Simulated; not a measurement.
Frequency calculation of CH$_{5}$AlClN

System: CH$_{5}$AlClN.
Method: RKS PBE0-D4/def2-TZVP.

The geometry comes from this level: PBE0-D4/def2-TZVP. Figures and captions count atoms from 1; the log counts them from 0 in places.

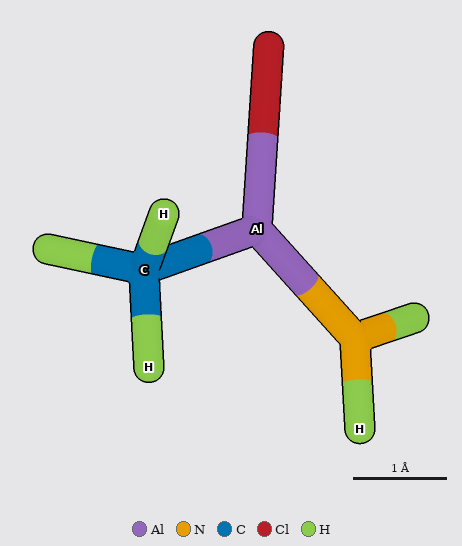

**Figure 1.** The input geometry (stick view, seen at a tilt). Sticks mark near contacts.

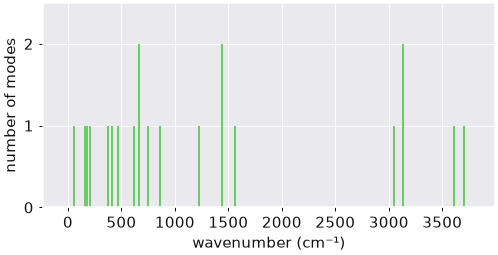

**Figure 2.** Harmonic vibrational wavenumbers from the force constants; neighbouring modes closer than 17 cm⁻¹ are counted in one stick. 21 modes from 54 to 3703 cm⁻¹, none imaginary.

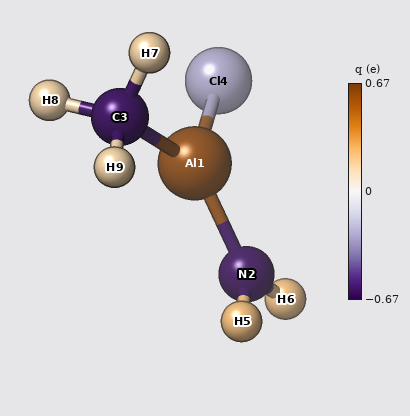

**Figure 3.** Mulliken charges, as the colour of each atom (ball-and-stick view, seen at a tilt; atoms are numbered from 1 in the order of the input). By element: Al +0.62, N −0.64, C −0.61, Cl −0.30 and H +0.14 to +0.24 e.

The input that produced these results follows, with the program's output.

**Input**
```yaml
crystal:
  periodic: [false, false, false]
  atoms:
    - {symbol: Al, position_ang: [-0.004715, 0.707323, 0.095703]}
    - {symbol: N, position_ang: [1.709452, 0.539408, 0.457516]}
    - {symbol: C, position_ang: [-0.887953, -0.183970, -1.379234]}
    - {symbol: Cl, position_ang: [-1.090223, 1.969555, 1.387044]}
    - {symbol: H, position_ang: [2.356816, -0.027193, -0.065374]}
    - {symbol: H, position_ang: [2.178270, 0.998866, 1.221123]}
    - {symbol: H, position_ang: [-1.704888, -0.815687, -1.019280]}
    - {symbol: H, position_ang: [-1.330084, 0.544554, -2.064789]}
    - {symbol: H, position_ang: [-0.200840, -0.812273, -1.951036]}
basis:
  gaussian: {orbitals: def2-TZVP}
hamiltonian: {xc: pbe0, dispersion: d4}
phonons: {temperatures: {t_min: 298.15, t_max: 900, t_step: 200}}
```

Launch command:
```bash
dft run in.yaml --threads 4 --pin off --events-out ev --progress --plain --max-ram 9574MiB
```

**The program's output**
```
Functional definition: PBE0
  name "PBE0"
  cite "Adamo & Barone, J. Chem. Phys. 110, 6158 (1999) doi:10.1063/1.478522"
  cite "Perdew, Burke & Ernzerhof, Phys. Rev. Lett. 77, 3865 (1996) doi:10.1103/PhysRevLett.77.3865"
  parent pbe
  parameter a = 0.25
  parameter kappa = 0.804
  parameter beta = 0.06672455060314922
  exchange = (1 - a)*pbe_x(kappa = kappa, mu = beta*pi^2/3) + a*exact_x
  correlation = pbe_c(beta = beta)
1102 factors; their error is unknown
mean field evaluation 1: about -21710.5743 eV, gradient 7.8e1 eV
mean field evaluation 2: about -21697.1226 eV, gradient 1.0e2 eV
mean field evaluation 4: about -21722.7529 eV, gradient 6.5e0 eV
mean field evaluation 8: about -21722.8483 eV, gradient 5.6e-2 eV
mean field evaluation 16: about -21722.8956 eV, gradient 4.6e-5 eV
mean field -21722.89561338 eV, -798.3016894841 hartree, gradient 4.6e-5 eV, S^2 0.000000; 0 other end points of the search recorded, 0 dependent functions left out
the calculation of the forces begins
reference -21722.89564489 eV, -798.3016906421 hartree; 24, 24 occupied and 142, 142 virtual orbitals, 1102 factors
these checks for a lower state are left out or cut short: stability, starts, cluster_reference, orbital_swaps, neighbouring_geometries, increment
1102 factors; their error is unknown
mean field -21722.89550809 eV, -798.3016856148 hartree, gradient 2.1e-6 eV, S^2 0.000000; 0 other end points of the search recorded, 0 dependent functions left out
[... from here on the field's lines of each further geometry are left out, up to the last ...]
the calculation of the forces begins
reference -21722.89560258 eV, -798.3016890874 hartree; 24, 24 occupied and 142, 142 virtual orbitals, 1102 factors
these checks for a lower state are left out or cut short: stability, starts, cluster_reference, orbital_swaps, neighbouring_geometries, increment
1102 factors; their error is unknown
mean field evaluation 352: about -21722.8956 eV, gradient 3.3e-4 eV
mean field -21722.89558268 eV, -798.3016883558 hartree, gradient 1.2e-6 eV, S^2 0.000000; 0 other end points of the search recorded, 0 dependent functions left out
the calculation of the forces begins
reference -21722.89561419 eV, -798.3016895139 hartree; 24, 24 occupied and 142, 142 virtual orbitals, 1102 factors
Total energy: -21723.03705876 eV, -798.3068875061 hartree
Atom 0 at    -0.004715     0.707323     0.095703 Å, force     0.002322    -0.000369    -0.000469 eV/Å
Atom 1 at     1.709452     0.539408     0.457516 Å, force     0.000184     0.001572     0.003812 eV/Å
Atom 2 at    -0.887953    -0.183970    -1.379234 Å, force     0.000430     0.000243    -0.000748 eV/Å
Atom 3 at    -1.090223     1.969555     1.387044 Å, force     0.000045    -0.000052    -0.000364 eV/Å
Atom 4 at     2.356816    -0.027193    -0.065374 Å, force    -0.002347     0.000810    -0.000751 eV/Å
Atom 5 at     2.178270     0.998866     1.221123 Å, force    -0.000153    -0.001543    -0.001998 eV/Å
Atom 6 at    -1.704888    -0.815687    -1.019280 Å, force    -0.000334    -0.000619     0.000489 eV/Å
Atom 7 at    -1.330084     0.544554    -2.064789 Å, force    -0.000218     0.000339     0.000198 eV/Å
Atom 8 at    -0.200840    -0.812273    -1.951036 Å, force     0.000071    -0.000381    -0.000168 eV/Å
Dipole moment:     0.330557    -0.269051    -0.240869 e Å
Vibrations: 54.26 155.02 177.85 205.37 378.45 415.86 464.19 616.89 653.85 667.74 746.35 858.05 1224.95 1440.46 1443.43 1564.47 3046.18 3124.98 3135.52 3610.95 3703.26 cm⁻¹, zero-point energy 1.716440 eV
```

**Summary**

```json
{"quantity": "outcome", "value": "converged"}
{"quantity": "total energy", "value": "−21723.0371 eV"}
{"quantity": "mean-field energy", "value": "−21722.8956 eV"}
{"quantity": "dispersion energy", "value": "−0.1414 eV"}
{"quantity": "largest force (length of the vector)", "value": "0.004 eV/Å"}
{"quantity": "dipole moment", "value": "2.35 D"}
{"quantity": "hardware", "value": "4 threads of Arm Neoverse V1, 23 GiB of memory available, shared host"}
{"quantity": "wall time", "value": "80 s (CPU time 5 min)"}
{"quantity": "peak memory", "value": "0.49 GiB"}
```
